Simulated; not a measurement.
# TaW: fixed spin moment, part 4 of 4

Does TaW want a moment, and how stiff is it? The total moment is held at a row of values. The runs shown use PAW.

DFT LDA; a Materials Project cell. The steps go on from the part before.

## 10. Total moment held at 2.4 μB, PAW

input.yaml reads:

```yaml
crystal:
  lattice:
    - [1.61412879, -2.3070255, 0.0]
    - [1.61412879, 2.3070255, 0.0]
    - [0.0, 0.0, 4.52139841]
  atoms:
    - { symbol: Ta, position: [0.0, 0.0, 0.0], spin: 1.2 }
    - { symbol: W, position: [0.5, 0.5, 0.5], spin: 1.2 }
magnetization:
  spin_polarized: true
  initial_magnetization: 2.4
  spin_locking: { lock_magnetization: hard }
kpoints:
  mp_grid: { grid: [14, 14, 9] }
scf:
  occupations: { method: fermi_dirac, width: 0.05 }
  lower_state_search: "off"
hamiltonian:
  xc: lda
  pseudopotentials: { kind: paw }
output:
  forces: true
  stress: true
  eigenvalues: true
```

Command:

```console
> dft run input.yaml --threads 1 --pin off --max-ram 3072MiB --backend cpu --events-out ev --progress --plain --runs-dir out
```

The log of the run:

```text
Warning: output.stress: scf.convergence.dr2_threshold = 1e-7 eV (the SCF's general default) is looser than the 2e-10 eV advised for a printed stress (1e-10 eV for each atom of the cell: 2). What an SCF threshold leaves in a stress goes as its square root, and in the free energy as the threshold itself, and one threshold admits the most on a small cell: of the crystals measured, under no hybrid functional and no lock of the moments, on runs that ended without the residual-converged pass, on stresses that held no estimate of that error, the worst erred by over 100 MPa in a component at 1e-7 eV an atom and by under 5 at 1e-10. Set scf.convergence.dr2_threshold to 2e-10 eV or tighter. The threshold is an SCF's pass mark: one that does not reach it within its budget of iterations ends unconverged, or closes short of it on a stop that the run arms, and scf.convergence.dr2_threshold's page says what that costs each kind of run
Engine: dft
Pseudopotentials: kind: paw
Pseudopotential: Ta, paw, valence charge 13, recommended cutoff 420 eV (normal)
Pseudopotential: W, paw, valence charge 14, recommended cutoff 420 eV (normal)
Functional definition: SPW92
  exchange = slater_x
  correlation = pw_c
Crystal: 2 atoms, lattice volume = 33.674 Å³
Basis set: ecut = 420 eV, 649 PW (Γ)
Bands: 19, of which v1, the nominal top of the filled ones, is band 14 counted from 1 (13 counted from 0)
Symmetry: 8 space group operations
Space group: Cmmm (ITA 65), of the structure as read, at distance tolerance 3.2e-5 Å
Magnetic group: BNS 65.481 (UNI 579), of the structure as read, at distance tolerance 3.2e-5 Å
k-points: 285 of 1764
Non-local potential: Ta, projectors of the file, l = 0: 3, l = 1: 2, l = 2: 2, l = 3: 1
Non-local potential: W, projectors of the file, l = 0: 3, l = 1: 2, l = 2: 2, l = 3: 1
PAW form: soft (Blöchl's): semilocal exchange-correlation on the pseudo side does not see the compensation charge
PAW frozen core: Ta, regenerated for the run's functional, and the local potential with it (the file was generated under x = pbe(κ = 0.804, μ = 0.2195149727645171), c = pbe(β = 0.06672455060314922))
PAW frozen core: W, regenerated for the run's functional, and the local potential with it (the file was generated under x = pbe(κ = 0.804, μ = 0.2195149727645171), c = pbe(β = 0.06672455060314922))
PAW one-centre angular grid: Ta, 590 points (default); XC on 64 Gauss nodes
PAW one-centre angular grid: W, 590 points (default); XC on 64 Gauss nodes
Initial density: superposition of atomic densities (chi_scale 0.1, normalization cell, long waves kept (reshape's long-wave potential 0.00 eV rms))
Starting moments: Σ|m| = 2.4 μB on 2 of 2 sites
Initial wavefunctions: pseudopotential atomic-orbital guess
Functional: x = slater, c = lda
SCF iter   1: F=—  HF=-19813.864064 eV  |F-HF|=—  |Δ(HF+E_count)|=         —  Δρ=8.32e-2 (↑8.32e-2 ↓7.39e-2)  dr2=2.30e1  dr2_m=3.57e-1  M=2.400 μB ∫|m|=2.400 μB  β_m=0.30  ethr=3.10e-3  ⟨swp⟩=5.6  Hψ=46207  notcnv=0
preconditioner: auto → none  [metal: Δε(μ)=0.005 eV  Ē_g=6.383 eV  σ=0.050 eV  W_gap=0.02  n_scr=6 (ndim 8)  ℏωp=21.2 eV  f_vac=0.000  D(μ)=1.99/eV (n_scr^D=22)  sad-step TF]
SCF iter   2: F=—  HF=-19811.504257 eV  |F-HF|=—  |Δ(HF+E_count)|=    2.36e0  Δρ=4.61e-2 (↑4.61e-2 ↓3.95e-2)  dr2=5.40e0  dr2_m=1.80e-1  M=2.400 μB ∫|m|=2.400 μB  β_m=0.44  ethr=3.10e-3  ⟨swp⟩=2.7  Hψ=21805  notcnv=0  defer=342
SCF iter   3: F=—  HF=-19810.844581 eV  |F-HF|=—  |Δ(HF+E_count)|=   6.60e-1  Δρ=1.21e-2 (↑9.45e-3 ↓1.21e-2)  dr2=3.67e-2  dr2_m=2.62e-2  M=2.400 μB ∫|m|=2.400 μB  β_m=0.53  ethr=3.10e-3  ⟨swp⟩=2.8  Hψ=23389  notcnv=0  defer=332
SCF iter   4: F=—  HF=-19810.864430 eV  |F-HF|=—  |Δ(HF+E_count)|=   1.98e-2  Δρ=5.48e-3 (↑5.48e-3 ↓4.38e-3)  dr2=2.64e-2  dr2_m=5.05e-3  M=2.400 μB ∫|m|=2.400 μB  β_m=0.58  ethr=1.36e-4  ⟨swp⟩=2.3  Hψ=19678  notcnv=0  defer=326
SCF iter   5: F=—  HF=-19810.865515 eV  |F-HF|=—  |Δ(HF+E_count)|=   1.09e-3  Δρ=9.26e-4 (↑6.72e-4 ↓9.26e-4)  dr2=1.04e-4  dr2_m=1.81e-4  M=2.400 μB ∫|m|=2.400 μB  β_m=0.68  ethr=9.77e-5  ⟨swp⟩=1.7  Hψ=13099  notcnv=0  defer=326
SCF iter   6: F=—  HF=-19810.865774 eV  |F-HF|=—  |Δ(HF+E_count)|=   2.59e-4  Δρ=2.46e-4 (↑2.46e-4 ↓2.13e-4)  dr2=6.52e-6  dr2_m=1.50e-5  M=2.400 μB ∫|m|=2.400 μB  β_m=0.78  ethr=3.84e-7  ⟨swp⟩=2.0  Hψ=18262  notcnv=0  defer=326
SCF iter   7: F=—  HF=-19810.865795 eV  |F-HF|=—  |Δ(HF+E_count)|=   2.13e-5  Δρ=8.56e-5 (↑8.56e-5 ↓3.27e-5)  dr2=7.43e-6  dr2_m=7.62e-7  M=2.400 μB ∫|m|=2.400 μB  β_m=0.72  ethr=2.41e-8  ⟨swp⟩=2.2  Hψ=17296  notcnv=0  defer=326
SCF iter   8: F=—  HF=-19810.865795 eV  |F-HF|=—  |Δ(HF+E_count)|=   2.95e-7  Δρ=2.34e-5 (↑2.34e-5 ↓2.22e-5)  dr2=1.28e-7  dr2_m=1.33e-7  M=2.400 μB ∫|m|=2.400 μB  β_m=0.76  ethr=2.41e-8  ⟨swp⟩=2.1  Hψ=14116  notcnv=0  defer=326
iter 9 did not close the SCF: its close was put off for a magnetic moment that had not settled (scf_convergence_deferred on its scf_iter line)
SCF iter   9: F=-19810.865795 eV  HF=-19810.865795 eV  |F-HF|=1.13e-10  |Δ(HF+E_count)|=   9.94e-8  Δρ=4.07e-6 (↑4.07e-6 ↓3.33e-6)  dr2=3.37e-9  dr2_m=3.53e-9  M=2.400 μB ∫|m|=2.400 μB  β_m=0.78  ethr=3.70e-10  ⟨swp⟩=7.5  Hψ=38691  notcnv=0
SCF iter  10: F=-19810.865795 eV  HF=-19810.865795 eV  |F-HF|=2.98e-10  |Δ(HF+E_count)|=   1.93e-9  Δρ=1.04e-6 (↑7.46e-7 ↓1.04e-6)  dr2=5.42e-10  dr2_m=1.85e-10  M=2.400 μB ∫|m|=2.400 μB  ethr=1.25e-11  ⟨swp⟩=1.3  Hψ=29637  notcnv=0
the search or the solves at the SCF's close seem to have found levels that the self-consistency loop had missed (the run counts 1). By its estimate they hold under 1e-12 electrons; where the run keeps them, the occupations were computed again with them
SCF 1 converged in 10 iterations: F = -19810.865795 eV  dr2 = 5.42e-10
SCF converged after 10 iterations
Stability checked in part: among states of this total moment the steps that led to this state did not find it unstable. No probe was made; neither looks for a lower state of another moment (fixed_total_moment; see scf.lower_state_search)
Magnetization: 2.4000 μB (14.7000 up, 12.3000 down)
Absolute magnetization: 2.4000 μB (∫|ρ↑−ρ↓|, with the PAW one-centre terms)
Spin contamination: 0.0003 ħ² per cell (⟨S²⟩ above its minimum at these occupations)
Per-site moments (μB) at R_I (Å): [(0.7540224257495457, 1.1458424856100564), (0.8437059056624914, 1.1458424856100564)]
Free energy (F): -19810.865795 eV
Harris-Foulkes:  -19810.865795 eV  (|F-HF|=2.98e-10)
Internal energy: -19810.845596 eV  (E = F + TS)
E sigma→0 (E₀):  -19810.855695 eV
Entropy (-TS):   -0.020199 eV (-10.099 meV/atom)
Fermi energy:    20.633484 (↑ 21.874387, ↓ 19.392582) eV
--- Per-component energies (eV) ---
  E_band       = -190.723320
  E_kinetic    = 819.716740
  E_local      = -1171.766845  (includes V_loc(G=0)·N_el)
  E_nonlocal   = 28.628250
  E_hartree    = 412.606411
  E_xc         = -482.269917
  E_vxc        = -443.581737  (∫ρ·V_xc dr)
  E_paw        = -16459.188277  (= ΣΔE_a)
  E_vpaw       = -248.932314  (= ΣTr[D̂ρ^β])
  E_aug_tail   = 0.000078  (compensation charges beyond the density's cutoff)
  E_ewald      = -2959.114090
  E_core_change = 0.542056  (= ΣΔE_core)
  E_smearing   = -0.020199  (= −TS)
  E_closure    = 0.000000  (closes the sum)
  Σ components = -19810.865795   (vs F -19810.865795, Δ=0.00e0)
--- Forces (eV/Å), atoms counted from 1 ---
  atom   1  Ta     0.00000000     0.00000000     0.00000000
  atom   2  W     -0.00000000     0.00000000     0.00000000
  max |Σ_I F_I| component: 6.11e-30 eV/Å
--- Stress (GPa, compression-positive) ---
       -0.606002       0.000000       0.000000
        0.000000      -2.044127       0.000000
        0.000000       0.000000       1.638418
  P = ⅓ Tr σ = -0.3372 GPa (-3.372 kbar)
--- Band table (eV; the first three rows and the last of 570) ---
  k-point 0 ↑: bands = ["-53.3287", "-47.1280", "-17.8082", "-17.3454", "-17.1391", "-13.6917", "-13.3255", "-13.1391", "11.2273", "14.6719", "17.4180", "19.4961", "19.6786", "19.9586", "21.4363", "22.5029", "22.7358", "23.6011", "24.3530"]
  k-point 1 ↑: bands = ["-53.3286", "-47.1282", "-17.7983", "-17.3444", "-17.1391", "-13.7084", "-13.3276", "-13.1391", "11.3763", "14.6840", "17.4725", "19.6396", "19.6731", "19.8648", "20.9702", "22.5192", "22.7181", "23.5218", "24.3004"]
  k-point 2 ↑: bands = ["-53.3285", "-47.1286", "-17.7731", "-17.3420", "-17.1391", "-13.7510", "-13.3329", "-13.1390", "11.8067", "14.6727", "17.6305", "19.5914", "19.6099", "20.0627", "20.1470", "22.2849", "22.6742", "23.3570", "24.1742"]
  k-point 284 ↓: bands = ["-52.8644", "-46.6728", "-17.5352", "-17.2118", "-17.0660", "-13.8557", "-13.3642", "-13.1938", "16.6045", "16.9857", "17.4311", "18.3336", "20.2637", "21.2282", "21.7182", "22.2156", "26.1223", "27.9031", "28.0345"]
```

It took 25 s on 1 thread of Arm Neoverse V2, shared host; peak memory 0.53 GiB.

Read from it: total moment 2.40 μB; site moments Ta1 0.75, W2 0.84 μB; pressure -0.34 GPa; no gap.

## 11. Field of 500 T on the spins, PAW

input.yaml reads:

```yaml
crystal:
  lattice:
    - [1.61412879, -2.3070255, 0.0]
    - [1.61412879, 2.3070255, 0.0]
    - [0.0, 0.0, 4.52139841]
  atoms:
    - { symbol: Ta, position: [0.0, 0.0, 0.0], spin: 0.05 }
    - { symbol: W, position: [0.5, 0.5, 0.5], spin: 0.05 }
magnetization:
  spin_polarized: true
  magnetic_field: 500
kpoints:
  mp_grid: { grid: [14, 14, 9] }
scf:
  occupations: { method: fermi_dirac, width: 0.05 }
  convergence: { dr2_threshold: 1.0e-10 }
  lower_state_search: "off"
hamiltonian:
  xc: lda
  pseudopotentials: { kind: paw }
output:
  forces: true
  stress: true
  eigenvalues: true
```

Command:

```console
> dft run input.yaml --threads 1 --pin off --max-ram 3072MiB --backend cpu --events-out ev --progress --plain --runs-dir out
```

The log of the run (excerpt; [...] marks lines left out):

```text
[...]
Pseudopotentials: kind: paw
Pseudopotential: Ta, paw, valence charge 13, recommended cutoff 420 eV (normal)
Pseudopotential: W, paw, valence charge 14, recommended cutoff 420 eV (normal)
Functional definition: SPW92
[...]
Crystal: 2 atoms, lattice volume = 33.674 Å³
Basis set: ecut = 420 eV, 649 PW (Γ)
Bands: 18, of which v1, the nominal top of the filled ones, is band 14 counted from 1 (13 counted from 0)
[...]
--- Stress (GPa, compression-positive) ---
      -10.669342       0.000000       0.000000
        0.000000     -10.589470       0.000000
        0.000000       0.000000     -10.319199
  P = ⅓ Tr σ = -10.5260 GPa (-105.260 kbar)
--- Band table (eV; the first three rows and the last of 570) ---
  k-point 0 ↑: bands = ["-53.4031", "-47.0272", "-17.7548", "-17.3528", "-17.1832", "-13.5410", "-13.1688", "-12.9733", "11.5287", "14.9528", "17.6455", "19.7686", "19.9337", "20.2406", "21.7222", "22.6454", "22.8659", "23.8439"]
[...]
```

Wall time 31 s (1 thread of Arm Neoverse V2, shared host); peak memory 0.51 GiB.

Read from it: total moment 0.06 μB; site moments Ta1 0.02, W2 0.02 μB; pressure -10.53 GPa; no gap.

## 12. Field of 1000 T on the spins, PAW

input.yaml: that of step 11 with these lines changed.

```diff
@@ -10,3 +10,3 @@
   spin_polarized: true
-  magnetic_field: 500
+  magnetic_field: 1000
 kpoints:
```

Command:

```console
> dft run input.yaml --threads 1 --pin off --max-ram 3072MiB --backend cpu --events-out ev --progress --plain --runs-dir out
```

The log of the run (excerpt; [...] marks lines left out):

```text
[...]
Pseudopotentials: kind: paw
Pseudopotential: Ta, paw, valence charge 13, recommended cutoff 420 eV (normal)
Pseudopotential: W, paw, valence charge 14, recommended cutoff 420 eV (normal)
Functional definition: SPW92
[...]
Crystal: 2 atoms, lattice volume = 33.674 Å³
Basis set: ecut = 420 eV, 649 PW (Γ)
Bands: 18, of which v1, the nominal top of the filled ones, is band 14 counted from 1 (13 counted from 0)
[...]
--- Stress (GPa, compression-positive) ---
      -10.590080       0.000000       0.000000
        0.000000     -10.594611       0.000000
        0.000000       0.000000     -10.282043
  P = ⅓ Tr σ = -10.4889 GPa (-104.889 kbar)
--- Band table (eV; the first three rows and the last of 570) ---
  k-point 0 ↑: bands = ["-53.4361", "-47.0608", "-17.7889", "-17.3866", "-17.2176", "-13.5754", "-13.2032", "-13.0091", "11.4908", "14.9148", "17.6071", "19.7316", "19.8954", "20.2011", "21.6850", "22.6094", "22.8312", "23.8081"]
[...]
```

It took 30 s on 1 thread of Arm Neoverse V2, shared host; peak memory 0.51 GiB.

In short: total moment 0.12 μB; site moments Ta1 0.04, W2 0.04 μB; pressure -10.49 GPa; no gap.

## 13. All runs together

The reference is each method's run without spin polarisation. Energies of runs in a field hold the field's term.

| run | method | energy from the method's reference (meV/atom) | total moment (μB) | largest site moment (μB) | cycles | time |
| --- | --- | --- | --- | --- | --- | --- |
| free moments from the typed start | PAW | 0.0 | 0.00 | 0.00 | 14 | 40 s |
| no spin polarisation | PAW | 0.0 | – | – | 6 | 9.1 s |
| total moment held at 0 μB | PAW | 0.0 | 0.00 | 0.00 | 9 | 11 s |
| total moment held at 0.1 μB | PAW | 1.2 | 0.10 | 0.03 | 10 | 21 s |
| total moment held at 0.3 μB | PAW | 11.4 | 0.30 | 0.10 | 10 | 20 s |
| total moment held at 0.6 μB | PAW | 51.1 | 0.60 | 0.20 | 10 | 21 s |
| total moment held at 1 μB | PAW | 161.1 | 1.00 | 0.33 | 10 | 21 s |
| total moment held at 1.6 μB | PAW | 408.3 | 1.60 | 0.53 | 10 | 22 s |
| total moment held at 2.4 μB | PAW | 849.6 | 2.40 | 0.84 | 10 | 25 s |
| field of 500 T on the spins | PAW | -0.4 | 0.06 | 0.02 | 15 | 31 s |
| field of 1000 T on the spins | PAW | -1.7 | 0.12 | 0.04 | 15 | 30 s |

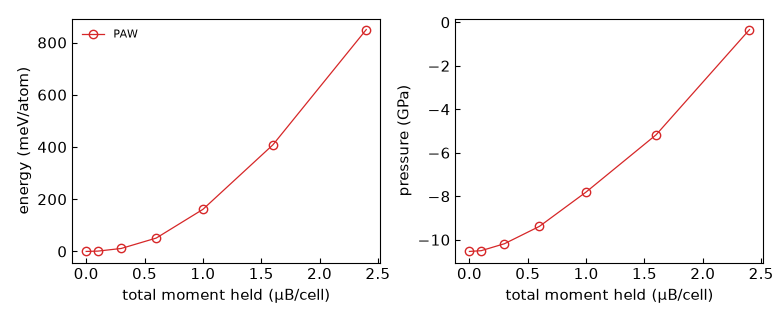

Energy and pressure against the moment held.

## 14. Summary of results

This closing draws on all 4 parts.

| quantity | value |
| --- | --- |
| free moment (PAW) | 0.00 μB/cell |
| gain by magnetism (PAW) | 0.0 meV/atom |
| moment in 500 T (PAW) | 0.060 μB/cell |

By PAW the moments die away or gain nothing: the crystal is non-magnetic at this level. Among the values held (PAW) the energy is lowest at 0.00 μB (-0.0 meV/atom) and highest at 2.40 μB (+849.6). A field of 500 T moves the moment from 0.000 to 0.060 μB a cell, 0.12 μB per 1000 T if taken as linear, which it needn't be. Spin fluctuations and temperature are left out. Other magnetic orders may lie lower; this is the state that the run reached. Spin-orbit coupling is left out, though the cell holds W; in elements this heavy it can shift bands and gaps by tenths of an eV. The k mesh (14×14×9) wasn't tested for convergence.
